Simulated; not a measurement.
# C2H8GaN: single points with varied inputs, part 2 of 2

Gaussian basis; the settings change from run to run. Earlier steps stand in the parts before.

### 9 BHLYP/cc-pVTZ

Set apart from the defaults: charge -1, multiplicity 2, atoms shaken by 0.03 Å.

File in.yaml:

```yaml
crystal:
  periodic: [false, false, false]
  atoms:
    - {symbol: C, position_ang: [-1.302978, 1.215972, 0.421306]}
    - {symbol: N, position_ang: [-0.817645, 0.646916, -0.760432]}
    - {symbol: Ga, position_ang: [0.604821, -0.496184, -1.117098]}
    - {symbol: C, position_ang: [1.438847, -1.263100, 0.617627]}
    - {symbol: H, position_ang: [-2.350404, 0.972322, 0.622827]}
    - {symbol: H, position_ang: [-1.209873, 2.266387, 0.480037]}
    - {symbol: H, position_ang: [-0.763647, 0.758019, 1.316978]}
    - {symbol: H, position_ang: [-1.257249, 1.062174, -1.595673]}
    - {symbol: H, position_ang: [0.793072, -0.897454, -2.502275]}
    - {symbol: H, position_ang: [1.098595, -0.805080, 1.489926]}
    - {symbol: H, position_ang: [1.380013, -2.321180, 0.591944]}
    - {symbol: H, position_ang: [2.590353, -1.065667, 0.447732]}
basis:
  gaussian: {orbitals: cc-pVTZ}
total_charge: -1
magnetization: {spin_polarized: true, initial_magnetization: 1}
hamiltonian: {xc: {name: BHLYP}}
output: {forces: true}
```

Started as:

```sh
$ dft run in.yaml --threads 4 --pin off --events-out ev --progress --plain --max-ram 10444MiB
```

The log of the run:

```text
Functional definition: BHLYP
  name "BHLYP"
  cite "Becke, J. Chem. Phys. 98, 1372 (1993) doi:10.1063/1.464304"
  cite "Becke, Phys. Rev. A 38, 3098 (1988) doi:10.1103/PhysRevA.38.3098"
  cite "Lee, Yang & Parr, Phys. Rev. B 37, 785 (1988) doi:10.1103/PhysRevB.37.785"
  parameter a = 0.5
  exchange = (1 - a)*b88_x + a*exact_x
  correlation = lyp_c
1522 factors; their error is unknown
mean field evaluation 1: about -56065.2059 eV, gradient 3.1e1 eV
mean field evaluation 2: about -56065.3100 eV, gradient 3.2e1 eV
mean field evaluation 4: about -56069.9092 eV, gradient 1.9e0 eV
mean field evaluation 8: about -56070.0170 eV, gradient 2.1e-1 eV
mean field evaluation 16: about -56070.4217 eV, gradient 3.9e-3 eV
mean field -56070.42165792 eV, -2060.5499900317 hartree, gradient 1.6e-5 eV, S^2 0.753547; 2 other end points of the search recorded, 0 dependent functions left out
the calculation of the forces begins
reference -56070.42186547 eV, -2060.5499976591 hartree; 30, 29 occupied and 215, 216 virtual orbitals, 1522 factors
Total energy: -56070.42186547 eV, -2060.5499976591 hartree
Atom 0 at    -1.302978     1.215972     0.421306 Å, force     0.315684    -2.070179     1.685455 eV/Å
Atom 1 at    -0.817645     0.646916    -0.760432 Å, force    -1.168383     0.526432    -1.865455 eV/Å
Atom 2 at     0.604821    -0.496184    -1.117098 Å, force     1.046140     0.912686     2.325297 eV/Å
Atom 3 at     1.438847    -1.263100     0.617627 Å, force     3.042944     0.317814    -3.066559 eV/Å
Atom 4 at    -2.350404     0.972322     0.622827 Å, force    -0.305523     0.118422     0.039722 eV/Å
Atom 5 at    -1.209873     2.266387     0.480037 Å, force     0.227754     1.394736     0.221927 eV/Å
Atom 6 at    -0.763647     0.758019     1.316978 Å, force    -0.535385     0.813853    -1.153537 eV/Å
Atom 7 at    -1.257249     1.062174    -1.595673 Å, force     0.544251    -0.486026     1.067704 eV/Å
Atom 8 at     0.793072    -0.897454    -2.502275 Å, force     0.018600    -0.931338    -1.850387 eV/Å
Atom 9 at     1.098595    -0.805080     1.489926 Å, force    -0.391107     0.437340     1.296095 eV/Å
Atom 10 at     1.380013    -2.321180     0.591944 Å, force    -0.404311    -0.889799     0.565381 eV/Å
Atom 11 at     2.590353    -1.065667     0.447732 Å, force    -2.390665    -0.143943     0.734357 eV/Å
Dipole moment:    -0.451504     0.055088     0.308017 e Å
```

It took 7.5 s on 4 threads of AMD EPYC 7B13, shared host; peak memory 0.9 GiB.

Largest force 4.332 eV/Å, ⟨S²⟩ 0.754.

### 10 PBE0/cc-pVDZ

This run has multiplicity 3, restricted open-shell orbitals, atoms shaken by 0.03 Å, a grid of angular degree 11, D3(BJ) with three-body dispersion, high accuracy.

File in.yaml:

```yaml
crystal:
  periodic: [false, false, false]
  atoms:
    - {symbol: C, position_ang: [-1.267378, 1.171749, 0.466277]}
    - {symbol: N, position_ang: [-0.874376, 0.627941, -0.834498]}
    - {symbol: Ga, position_ang: [0.511586, -0.623730, -1.067758]}
    - {symbol: C, position_ang: [1.525883, -1.341267, 0.568745]}
    - {symbol: H, position_ang: [-2.395456, 0.946605, 0.590013]}
    - {symbol: H, position_ang: [-1.236289, 2.254629, 0.570972]}
    - {symbol: H, position_ang: [-0.806693, 0.757757, 1.263684]}
    - {symbol: H, position_ang: [-1.285130, 1.053146, -1.619886]}
    - {symbol: H, position_ang: [0.859420, -0.896777, -2.523416]}
    - {symbol: H, position_ang: [1.099931, -0.822533, 1.471166]}
    - {symbol: H, position_ang: [1.369781, -2.370887, 0.569873]}
    - {symbol: H, position_ang: [2.547100, -1.040387, 0.435716]}
basis:
  gaussian: {orbitals: cc-pVDZ, final_grid: {core_spheres: 5, valence_spheres: 4, degree: 11}}
magnetization: {spin_polarized: false, initial_magnetization: 2}
hamiltonian: {xc: {name: PBE0}, dispersion: d3bjatm}
accuracy: high
output: {forces: true}
```

Launched as before.

The log of the run:

```text
Functional definition: PBE0
  name "PBE0"
  cite "Adamo & Barone, J. Chem. Phys. 110, 6158 (1999) doi:10.1063/1.478522"
  cite "Perdew, Burke & Ernzerhof, Phys. Rev. Lett. 77, 3865 (1996) doi:10.1103/PhysRevLett.77.3865"
  parent pbe
  parameter a = 0.25
  parameter kappa = 0.804
  parameter beta = 0.06672455060314922
  exchange = (1 - a)*pbe_x(kappa = kappa, mu = beta*pi^2/3) + a*exact_x
  correlation = pbe_c(beta = beta)
2638 factors; integrals over basis functions are off by at most 4.5e-9 eV
mean field evaluation 1: about -56046.9540 eV, gradient 5.4e1 eV
mean field evaluation 2: about -56047.1761 eV, gradient 5.4e1 eV
mean field evaluation 4: about -56052.5109 eV, gradient 3.4e1 eV
mean field evaluation 8: about -56055.2999 eV, gradient 1.3e1 eV
mean field evaluation 16: about -56055.8201 eV, gradient 1.4e-4 eV
mean field evaluation 32: about -56055.2819 eV, gradient 5.1e0 eV
mean field -56055.82012248 eV, -2060.0133935017 hartree, gradient 2.0e-8 eV, S^2 2.000000; 5 other end points of the search recorded, 0 dependent functions left out
the calculation of the forces begins
reference -56055.82012414 eV, -2060.0133935626 hartree; 30, 28 occupied and 79, 81 virtual orbitals, 2638 factors
Total energy: -56055.99607023 eV, -2060.0198594620 hartree
Atom 0 at    -1.267378     1.171749     0.466277 Å, force    -3.756313     0.619287    -3.890937 eV/Å
Atom 1 at    -0.874376     0.627941    -0.834498 Å, force    -1.001563     1.727472     3.750256 eV/Å
Atom 2 at     0.511586    -0.623730    -1.067758 Å, force     2.427014    -3.113302     0.436100 eV/Å
Atom 3 at     1.525883    -1.341267     0.568745 Å, force    -1.383820     3.230872    -0.128379 eV/Å
Atom 4 at    -2.395456     0.946605     0.590013 Å, force     1.255181     0.068362    -0.257056 eV/Å
Atom 5 at    -1.236289     2.254629     0.570972 Å, force     0.308380     0.612198    -0.417718 eV/Å
Atom 6 at    -0.806693     0.757757     1.263684 Å, force     2.168957    -1.886520     2.710850 eV/Å
Atom 7 at    -1.285130     1.053146    -1.619886 Å, force    -1.045765     1.082984    -1.449922 eV/Å
Atom 8 at     0.859420    -0.896777    -2.523416 Å, force     0.000138     0.313917    -0.662860 eV/Å
Atom 9 at     1.099931    -0.822533     1.471166 Å, force     0.462429    -0.650912    -0.355279 eV/Å
Atom 10 at     1.369781    -2.370887     0.569873 Å, force    -0.313286    -2.111423     0.221532 eV/Å
Atom 11 at     2.547100    -1.040387     0.435716 Å, force     0.878648     0.107064     0.043411 eV/Å
Dipole moment:    -0.915709     0.993242     0.441710 e Å
```

Run time: 6 s. Hardware: 4 threads of AMD EPYC 7B13, shared host; peak memory 0.54 GiB.

Largest force 5.444 eV/Å, dipole 6.83 D.

### 11 All runs side by side

```tsv
level	charge	multiplicity	geometry	functions	energy (eV)	time
MP2/x2c-TZVPPall	-1	2	relaxed	253	-56543.148	8 s
wPBEh/6-31G	0	1	relaxed	72	-56051.714	3.2 s
B97/aug-pcseg-2	1	2	relaxed	381	-56063.198	31 s
r2SCAN50/cc-pVDZ	1	2	relaxed	109	-56059.116	3.4 s
wB97M-V/cc-pVTZ	0	3	relaxed	245	-56476.540	21 s
r2SCAN0/def2-TZVPP	-1	2	relaxed	253	-56069.551	10 s
BHLYP/def2-SVP	0	1	scaled	114	-56050.014	0.9 s
BHLYP/cc-pVTZ	-1	2	shaken	245	-56070.422	7.5 s
PBE0/cc-pVDZ	0	3	shaken	109	-56055.996	6 s
```

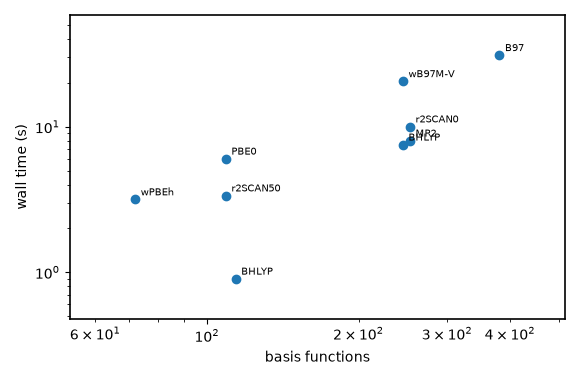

Wall time against the number of basis functions (shared host).

### 12 What came out

The summary covers parts 1 to 2.

```
quantity                  value
    runs                      9
quickest  BHLYP/def2-SVP, 0.9 s
 slowest  B97/aug-pcseg-2, 31 s
```

In words: The runs differ in state or geometry as well as level, so their energies can't be set against each other. B97/aug-pcseg-2 took 34 times as long as BHLYP/def2-SVP. The jobs differ in tasks and options as well as level. At the PBE0-D4/def2-TZVP geometry and in the same state, runs without warnings or point charges leave forces up to 0.56 eV/Å (wPBEh/6-31G), against 5.5 eV/Å where the atoms were moved.
